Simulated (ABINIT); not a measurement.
# A GW run on MoSe2 (P6_3/mmc) in ABINIT, with inputs changed, part 2 of 2

Aim: change inputs of a GW run on MoSe2 (P6_3/mmc) and see what moves.

ABINIT 10.8.3; PBE and many-body steps on it, plane waves. Known limits of the many-body steps: not at the basis limit; exchange with frozen shells missing; no spin-orbit coupling; coarse k mesh.

So far. Step 4 (No symmetry in the self-energy): Against G0W0 in ABINIT (3×3×1 mesh, 120 bands, screening to 108.8 eV, Godby-Needs plasmon pole), the gap moves by +0.000 eV. Step 5 (Broadening of the poles): Against G0W0 in ABINIT (3×3×1 mesh, 120 bands, screening to 108.8 eV, Godby-Needs plasmon pole), the gap moves by +0.000 eV.

The database entry behind the starting cell has ideal inner coordinates that were not refined, so it need not match the best structure at ambient conditions.

## 6. Smaller part of the screening matrix

Level of this step: G0W0 on PBE, plane waves, norm-conserving pseudopotentials (ABINIT).

The input, run.abi:

```
acell 3*1.0 Angstrom
rprim 
  3.287999999975 0.000000000006 0.000000000000
  -1.643999999993 2.847491527619 0.000000000000
  0.000000000000 0.000000000000 12.900000000000
ntypat 2
znucl 42 34
natom 6
typat 1 1 2 2 2 2
xred 
  0.333333333333 0.666666666667 0.250000000000
  0.666666666667 0.333333333333 0.750000000000
  0.333333333333 0.666666666667 0.625000000000
  0.666666666667 0.333333333333 0.125000000000
  0.333333333333 0.666666666667 0.875000000000
  0.666666666667 0.333333333333 0.375000000000
pp_dirpath "pseudos"
pseudos "Mo.upf, Se.upf"
ecut 39
ngkpt 3 3 1
nshiftk 1
shiftk 0 0 0
kptopt 1
chksymbreak 0
istwfk *1
occopt 1
irdwfk 1
optdriver 4
nband 120
gwcalctyp 0
ecutsigx 39
symsigma 1
nkptgw 2
kptgw 
  0.0000000000 0.0000000000 0.0000000000
  0.3333333333 0.3333333333 0.0000000000
bdgw 
  45 48
  45 48
ecuteps 2
irdscr 1
ppmodel 1
indata_prefix "in"
outdata_prefix "out"
tmpdata_prefix "tmp"
```

Launch:

```sh
> OMP_NUM_THREADS=1 mpirun -n 8 abinit run.abi > log
```

The log of the run:

```text
.Version 10.8.3 of ABINIT. v10.8.2 released Aug 2026.

 Symmetries : space group P6_3/m m c (#194); Bravais hP (primitive hexag.)
[... echo of the input left out ...]
== DATASET  1 ==================================================================
-   mpi_nproc: 8, omp_nthreads: 1 (-1 if OMP is not activated)

--- !DatasetInfo
iteration_state: {dtset: 1, }
dimensions: {natom: 6, nkpt: 3, mband: 120, nsppol: 1, nspinor: 1, nspden: 1, mpw: 9531, }
cutoff_energies: {ecut:  39.0, pawecutdg:  -1.0, }
electrons: {nelect:   9.20000000E+01, charge:   0.00000000E+00, occopt:   1.00000000E+00, tsmear:   1.00000000E-02, }

 SIGMA: Calculation of the GW corrections

 Based on a program developped by R.W. Godby, V. Olevano, G. Onida, and L. Reining.
 Incorporated in ABINIT by V. Olevano, G.-M. Rignanese, and M. Torrent.
.Using double precision arithmetic ; gwpc =  8

[... cell and pseudopotentials left out ...]
--------------------------------------------------------------------------------

 ==== K-mesh for the wavefunctions ====
 Number of points in the irreducible wedge :     3
[... list of points left out ...]
 Together with 24 symmetry operations and time-reversal symmetry
 yields     9 points in the full Brillouin Zone.

 ==== Q-mesh for screening function ====
 Number of points in the irreducible wedge :     3
[... list of points left out ...]
 Together with 24 symmetry operations and time-reversal symmetry
 yields     9 points in the full Brillouin Zone.

 vcoul_init : cutoff-mode = AUXILIARY_FUNCTION
 q-points for optical limit:   1
     1)      0.000010    0.000020    0.000030
 setmesh: FFT mesh size selected  =    32x   32x  144
          total number of points  =       147456

 Number of electrons calculated from density =   92.0000; Expected =   92.0000
[...]
number of omega for Sigma on real axis              0
 max omega for Sigma on real axis  [eV]           0.00
 zcut for avoiding poles [eV]                     0.10

 EPSILON^-1 parameters (SCR file):
 dimension of the eps^-1 matrix on file            303
 dimension of the eps^-1 matrix used                93
 number of plane-waves for wavefunctions          9531
 number of bands                                   120
 number of q-points in IBZ                           3
 number of frequencies                               2
 number of real frequencies                          1
 number of imag frequencies                          1

 matrix elements of self-energy operator (all in [eV])

 Perturbative Calculation

--- !SelfEnergy_ee
iteration_state: {dtset: 1, }
kpoint     : [   0.000,    0.000,    0.000, ]
spin       : 1
KS_gap     :    2.404
QP_gap     :    2.456
Delta_QP_KS:    0.053
data: !SigmaeeData |
     Band     E0 <VxcDFT>   SigX SigC(E0)      Z dSigC/dE  Sig(E)    E-E0       E
       45   7.224 -14.273 -17.960   2.826   0.806  -0.241 -14.967  -0.694   6.531
       46   8.099 -16.731 -17.948   1.646   0.793  -0.261 -16.391   0.340   8.439
       47  10.503 -15.998 -12.335  -3.172   0.801  -0.248 -15.605   0.393  10.896
[...]
--- !SelfEnergy_ee
iteration_state: {dtset: 1, }
kpoint     : [   0.333,    0.333,    0.000, ]
spin       : 1
KS_gap     :    1.376
QP_gap     :    2.076
Delta_QP_KS:    0.700
data: !SigmaeeData |
     Band     E0 <VxcDFT>   SigX SigC(E0)      Z dSigC/dE  Sig(E)    E-E0       E
[...]
47   8.982 -17.492 -12.803  -3.338   0.787  -0.270 -16.428   1.064  10.047
       48   8.982 -17.492 -12.803  -3.338   0.787  -0.270 -16.428   1.064  10.047

== END DATASET(S) ==============================================================
================================================================================

 -outvars: echo values of variables after computation  --------
           etotal      0.0000000000E+00
            nband         120
             nkpt           3
          spgroup         194
 [... the other variables as echoed above ...]

 Calculation completed.
```

The job ended after 6.2 s (8 MPI ranks of Arm Neoverse V1, shared host; peak memory 1.5 GiB).

Numbers from this step:

| Property | Result |
| --- | --- |
| G0W0 gap on the points computed | 1.608 eV |
| starting gap on the mesh | 0.8833 eV |
| k of the valence top | 0, 0, 0 |
| k of the conduction bottom | 0.3333, 0.3333, 0 |
| Z at the valence top | 0.793 |
| Z at the conduction bottom | 0.787 |
| least direct G0W0 gap on the computed points | 2.076 eV |

## 7. Scissors in G

Changes to run.abi since step 6:

```diff
@@ -39,5 +39,6 @@
   45 48
-ecuteps 2
+ecuteps 4
 irdscr 1
 ppmodel 1
+mbpt_sciss 0.5 eV
 indata_prefix "in"
```

The log of the run:

```text
.Version 10.8.3 of ABINIT. v10.8.2 released Aug 2026.

 Symmetries : space group P6_3/m m c (#194); Bravais hP (primitive hexag.)
[... echo of the input left out ...]
== DATASET  1 ==================================================================
-   mpi_nproc: 8, omp_nthreads: 1 (-1 if OMP is not activated)

--- !DatasetInfo
iteration_state: {dtset: 1, }
dimensions: {natom: 6, nkpt: 3, mband: 120, nsppol: 1, nspinor: 1, nspden: 1, mpw: 9531, }
cutoff_energies: {ecut:  39.0, pawecutdg:  -1.0, }
electrons: {nelect:   9.20000000E+01, charge:   0.00000000E+00, occopt:   1.00000000E+00, tsmear:   1.00000000E-02, }

 SIGMA: Calculation of the GW corrections

 Based on a program developped by R.W. Godby, V. Olevano, G. Onida, and L. Reining.
 Incorporated in ABINIT by V. Olevano, G.-M. Rignanese, and M. Torrent.
.Using double precision arithmetic ; gwpc =  8

[... cell and pseudopotentials left out ...]
--------------------------------------------------------------------------------

 ==== K-mesh for the wavefunctions ====
 Number of points in the irreducible wedge :     3
[... list of points left out ...]
 Together with 24 symmetry operations and time-reversal symmetry
 yields     9 points in the full Brillouin Zone.

 ==== Q-mesh for screening function ====
 Number of points in the irreducible wedge :     3
[... list of points left out ...]
 Together with 24 symmetry operations and time-reversal symmetry
 yields     9 points in the full Brillouin Zone.

 vcoul_init : cutoff-mode = AUXILIARY_FUNCTION
 q-points for optical limit:   1
     1)      0.000010    0.000020    0.000030
 setmesh: FFT mesh size selected  =    32x   32x  144
          total number of points  =       147456

 Number of electrons calculated from density =   92.0000; Expected =   92.0000
[...]
max omega for Sigma on real axis  [eV]           0.00
 zcut for avoiding poles [eV]                     0.10
 scissor energy [eV]                              0.50

 EPSILON^-1 parameters (SCR file):
 dimension of the eps^-1 matrix on file            303
 dimension of the eps^-1 matrix used               303
 number of plane-waves for wavefunctions          9531
 number of bands                                   120
 number of q-points in IBZ                           3
 number of frequencies                               2
 number of real frequencies                          1
 number of imag frequencies                          1

 matrix elements of self-energy operator (all in [eV])

 Perturbative Calculation

--- !SelfEnergy_ee
iteration_state: {dtset: 1, }
kpoint     : [   0.000,    0.000,    0.000, ]
spin       : 1
KS_gap     :    2.404
QP_gap     :    2.569
Delta_QP_KS:    0.165
data: !SigmaeeData |
     Band     E0 <VxcDFT>   SigX SigC(E0)      Z dSigC/dE  Sig(E)    E-E0       E
       45   7.224 -14.273 -17.960   2.823   0.801  -0.249 -14.965  -0.692   6.532
       46   8.099 -16.731 -17.948   1.646   0.787  -0.271 -16.394   0.338   8.436
       47  10.503 -15.998 -12.335  -3.159   0.795  -0.257 -15.495   0.502  11.005
[...]
--- !SelfEnergy_ee
iteration_state: {dtset: 1, }
kpoint     : [   0.333,    0.333,    0.000, ]
spin       : 1
KS_gap     :    1.376
QP_gap     :    2.118
Delta_QP_KS:    0.742
data: !SigmaeeData |
     Band     E0 <VxcDFT>   SigX SigC(E0)      Z dSigC/dE  Sig(E)    E-E0       E
[...]
47   8.982 -17.492 -12.803  -3.345   0.780  -0.282 -16.333   1.159  10.141
       48   8.982 -17.492 -12.803  -3.345   0.780  -0.282 -16.333   1.159  10.141

== END DATASET(S) ==============================================================
================================================================================

 -outvars: echo values of variables after computation  --------
           etotal      0.0000000000E+00
            nband         120
             nkpt           3
          spgroup         194
 [... the other variables as echoed above ...]

 Calculation completed.
```

Wall time 7.8 s (8 MPI ranks); peak memory 1.7 GiB.

Numbers from this step:

```
G0W0 gap on the points computed              : 1.705 eV
starting gap on the mesh                     : 0.8833 eV
k of the valence top                         : 0, 0, 0
k of the conduction bottom                   : 0.3333, 0.3333, 0
Z at the valence top                         : 0.787
Z at the conduction bottom                   : 0.78
least direct G0W0 gap on the computed points : 2.118 eV
```

## 8. Screening cutoff above the file's

Changes to run.abi since step 7:

```diff
@@ -39,6 +39,5 @@
   45 48
-ecuteps 4
+ecuteps 16
 irdscr 1
 ppmodel 1
-mbpt_sciss 0.5 eV
 indata_prefix "in"
```

The log of the run:

```text
.Version 10.8.3 of ABINIT. v10.8.2 released Aug 2026.

 Symmetries : space group P6_3/m m c (#194); Bravais hP (primitive hexag.)
[... echo of the input left out ...]
== DATASET  1 ==================================================================
-   mpi_nproc: 8, omp_nthreads: 1 (-1 if OMP is not activated)

--- !DatasetInfo
iteration_state: {dtset: 1, }
dimensions: {natom: 6, nkpt: 3, mband: 120, nsppol: 1, nspinor: 1, nspden: 1, mpw: 9531, }
cutoff_energies: {ecut:  39.0, pawecutdg:  -1.0, }
electrons: {nelect:   9.20000000E+01, charge:   0.00000000E+00, occopt:   1.00000000E+00, tsmear:   1.00000000E-02, }

 SIGMA: Calculation of the GW corrections

 Based on a program developped by R.W. Godby, V. Olevano, G. Onida, and L. Reining.
 Incorporated in ABINIT by V. Olevano, G.-M. Rignanese, and M. Torrent.
.Using double precision arithmetic ; gwpc =  8

[... cell and pseudopotentials left out ...]
--------------------------------------------------------------------------------

 ==== K-mesh for the wavefunctions ====
 Number of points in the irreducible wedge :     3
[... list of points left out ...]
 Together with 24 symmetry operations and time-reversal symmetry
 yields     9 points in the full Brillouin Zone.

 ==== Q-mesh for screening function ====
 Number of points in the irreducible wedge :     3
[... list of points left out ...]
 Together with 24 symmetry operations and time-reversal symmetry
 yields     9 points in the full Brillouin Zone.

 vcoul_init : cutoff-mode = AUXILIARY_FUNCTION
 q-points for optical limit:   1
     1)      0.000010    0.000020    0.000030
 setmesh: FFT mesh size selected  =    32x   32x  144
          total number of points  =       147456

 Number of electrons calculated from density =   92.0000; Expected =   92.0000
[...]
number of omega for Sigma on real axis              0
 max omega for Sigma on real axis  [eV]           0.00
 zcut for avoiding poles [eV]                     0.10

 EPSILON^-1 parameters (SCR file):
 dimension of the eps^-1 matrix on file            303
 dimension of the eps^-1 matrix used               303
 number of plane-waves for wavefunctions          9531
 number of bands                                   120
 number of q-points in IBZ                           3
 number of frequencies                               2
 number of real frequencies                          1
 number of imag frequencies                          1

 matrix elements of self-energy operator (all in [eV])

 Perturbative Calculation

--- !SelfEnergy_ee
iteration_state: {dtset: 1, }
kpoint     : [   0.000,    0.000,    0.000, ]
spin       : 1
KS_gap     :    2.404
QP_gap     :    2.526
Delta_QP_KS:    0.122
data: !SigmaeeData |
     Band     E0 <VxcDFT>   SigX SigC(E0)      Z dSigC/dE  Sig(E)    E-E0       E
       45   7.224 -14.273 -17.960   2.795   0.800  -0.250 -14.987  -0.714   6.511
       46   8.099 -16.731 -17.948   1.600   0.785  -0.275 -16.431   0.301   8.399
       47  10.503 -15.998 -12.335  -3.131   0.794  -0.259 -15.575   0.422  10.925
[...]
--- !SelfEnergy_ee
iteration_state: {dtset: 1, }
kpoint     : [   0.333,    0.333,    0.000, ]
spin       : 1
KS_gap     :    1.376
QP_gap     :    2.067
Delta_QP_KS:    0.692
data: !SigmaeeData |
     Band     E0 <VxcDFT>   SigX SigC(E0)      Z dSigC/dE  Sig(E)    E-E0       E
[...]
47   8.982 -17.492 -12.803  -3.311   0.778  -0.285 -16.419   1.073  10.056
       48   8.982 -17.492 -12.803  -3.311   0.778  -0.285 -16.419   1.073  10.056

== END DATASET(S) ==============================================================
================================================================================

 -outvars: echo values of variables after computation  --------
           etotal      0.0000000000E+00
            nband         120
             nkpt           3
          spgroup         194
 [... the other variables as echoed above ...]

 Calculation completed.
```

Wall time 7.8 s (8 MPI ranks); peak memory 1.7 GiB.

The run ended normally, though the input holds a fault or crude settings.

The fault put into this input: screening cutoff above the file's. It printed a gap of 1.66 eV, the value of the sound run: the program fell back on what its files hold, so an unchanged gap is no proof of convergence.

## 9. A keyword of another program

Changes to run.abi since step 8:

```diff
@@ -39,5 +39,6 @@
   45 48
-ecuteps 16
+ecuteps 4
 irdscr 1
 ppmodel 1
+ENCUTGW 100
 indata_prefix "in"
```

The log of the run:

```text
.Version 10.8.3 of ABINIT. v10.8.2 released Aug 2026.

 Symmetries : space group P6_3/m m c (#194); Bravais hP (primitive hexag.)
================================================================================
 Values of the parameters that define the memory need of the present run
     intxc =       0    ionmov =       0      iscf =       7    lmnmax =       6
     lnmax =       6     mgfft =     144  mpssoang =       3    mqgrid =    6854
     natom =       6  nloc_mem =       1    nspden =       1   nspinor =       1
    nsppol =       1      nsym =      24    n1xccc =    2501    ntypat =       2
    occopt =       1   xclevel =       2
-    mband =         120        mffmem =           1         mkmem =           1
       mpw =        9531          nfft =      186624          nkpt =           3
================================================================================
  Rough estimation (10% accuracy) of disk space for files :
================================================================================

--------------------------------------------------------------------------------
------------- Echo of variables that govern the present computation ------------
--------------------------------------------------------------------------------
 -outvars: echo values of preprocessed input variables --------
            acell      1.8897261259E+00  1.8897261259E+00  1.8897261259E+00 Bohr

             bdgw          45      48      45      48
      chksymbreak           0
             ecut      3.90000000E+01 Hartree
          ecuteps      4.00000000E+00 Hartree
         ecutsigx      3.90000000E+01 Hartree
          ecutwfn      3.90000000E+01 Hartree
-          fftalg         312
           irdscr           1
           irdwfk           1

[...]
npweps         303
          npwsigx        9531
           npwwfn        9531
             nsym          24
           ntypat           2
              occ      2.000000  2.000000  2.000000  2.000000  2.000000  2.000000
                       2.000000  2.000000  2.000000  2.000000  2.000000  2.000000
                       2.000000  2.000000  2.000000  2.000000  2.000000  2.000000
                       2.000000  2.000000  2.000000  2.000000  2.000000  2.000000
[...]
[... 9 further rows ...]
                       0.000000  0.000000  0.000000  0.000000  0.000000  0.000000
                       0.000000  0.000000  0.000000  0.000000  0.000000  0.000000
        optdriver           4
            rprim      3.2880000000E+00  6.0000000000E-12  0.0000000000E+00
[...]
spgroup         194

             xred      3.3333333333E-01  6.6666666667E-01  2.5000000000E-01
[...]
3.3333333333E-01  6.6666666667E-01  8.7500000000E-01
                       6.6666666667E-01  3.3333333333E-01  3.7500000000E-01
            znucl       42.00000   34.00000

================================================================================

 chkinp: Checking input parameters for consistency.

--- !ERROR
message: |
    Found token: `ENCUTGW` in the input file.
    This name is not one of the registered input variable names (see
    Action: check your input file. Perhaps you mistyped the input variable,
    or specified "img", although this was not permitted for this input variable.

--- !ERROR
message: |
    Found token: `ENCUTGW` in the input file.
    This name is not one of the registered input variable names (see
    Action: check your input file. Perhaps you mistyped the input variable,
    or specified "img", although this was not permitted for this input variable.

--- from the log ---
Found token: `ENCUTGW` in the input file.
    This name is not one of the registered input variable names (see
    Action: check your input file. Perhaps you mistyped the input variable,
    or specified "img", although this was not permitted for this input variable.
```

The job ended after 0.71 s (8 MPI ranks; peak memory 0.05 GiB).

The run stopped with an error after 0.71 s.

The program's words: Found token: `ENCUTGW` in the input file. This name is not one of the registered input variable names (see Action: check your input file. Perhaps you mistyped the input variable, or specified "img", although this was not permitted for this input variable.

The fault put into this input: a keyword of another program.

## 10. The runs together

Times are wall times on 8 MPI ranks of Arm Neoverse V1, shared host, good to a factor of about two. A run's time includes the screening step that it read.

| run | mesh | bands | screening cutoff (eV) | DFT gap (eV) | gap on the mesh (eV) | direct (eV) | ε∞ used | time |
| --- | --- | --- | --- | --- | --- | --- | --- | --- |
| base | 3×3×1 | 120 | 108.8 | 0.883 | 1.657 | 2.068 | 18.65 | 29 s |
| no symmetry in the self-energy | 3×3×1 | 120 | 108.8 | 0.883 | 1.657 | 2.068 | 18.65 | 33 s |
| broadening of the poles | 3×3×1 | 120 | 108.8 | 0.883 | 1.657 | 2.068 | 18.65 | 29 s |
| smaller part of the screening matrix | 3×3×1 | 120 | 54.4 | 0.883 | 1.608 | 2.076 | 18.65 | 28 s |
| scissors in G | 3×3×1 | 120 | 108.8 | 0.883 | 1.705 | 2.118 | 18.65 | 29 s |

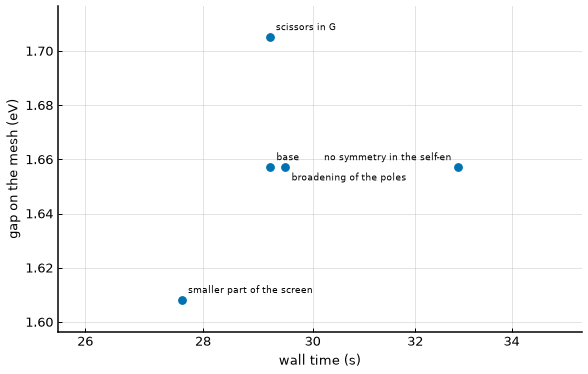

Result against wall time.

## 11. Outcome

```yaml
base: 1.657 eV
no_symmetry_in_the_self_energy: 1.657 eV
broadening_of_the_poles: 1.657 eV
smaller_part_of_the_screening_matrix: 1.608 eV
scissors_in_g: 1.705 eV
known_limits: not at the basis limit; exchange with frozen shells missing; no spin-orbit coupling; coarse k mesh
```

No symmetry in the self-energy: no change against base (keys changed: symsigma). Broadening of the poles: no change against base (keys changed: zcut). Smaller part of the screening matrix: −0.049 eV against base (keys changed: ecuteps). Scissors in G: +0.048 eV against base (keys changed: mbpt_sciss). Bands and cutoff are finite, so the gap is not at the basis limit. The miss can reach some tenths of an eV and take either sign; the mesh is an error of its own. In the G0W0 runs levels were corrected at 2 k points alone, so a gap called «on the mesh» is the least over those, and an edge elsewhere would be missed. The 3×3×1 mesh is coarse for this cell, which bears on the long-range parts of exchange and screening. The norm-conserving file of at least one element keeps a d shell over frozen s and p shells of the same row. Exchange with those shells is missing from the self-energy, an error of 0.3 to 0.9 eV in cases checked, whose sign depends on which edge lies on those atoms. The many-body steps are scalar-relativistic: spin-orbit coupling is not in them.

[Paths, hosts, dates, memory and timing lines, banners, echoed tables and standing remarks are left out of the program output.]

[Logs are printed without paths, hosts, clocks, repeated set-up lines and the standing remarks that a program may print on its own settings, such as how far it seeks lower states.]

[Runs of the session that timed out or met a known fault of the program may be left out.]

[Hosts, paths, dates, database ids (printed as entryN), source tags and the programs' standing remarks are cut or masked in the printed files.]

[G0W0 gaps are taken among the corrected bands and points alone; a level outside them can change the order at an edge.]

[Where the unnamed code stands beside ABINIT at settings called matched, ABINIT's density can come from a denser mesh and the files from another edition; pairs whose starting gaps differed by over 0.03 eV were left out, so agreement reads better than it is.]
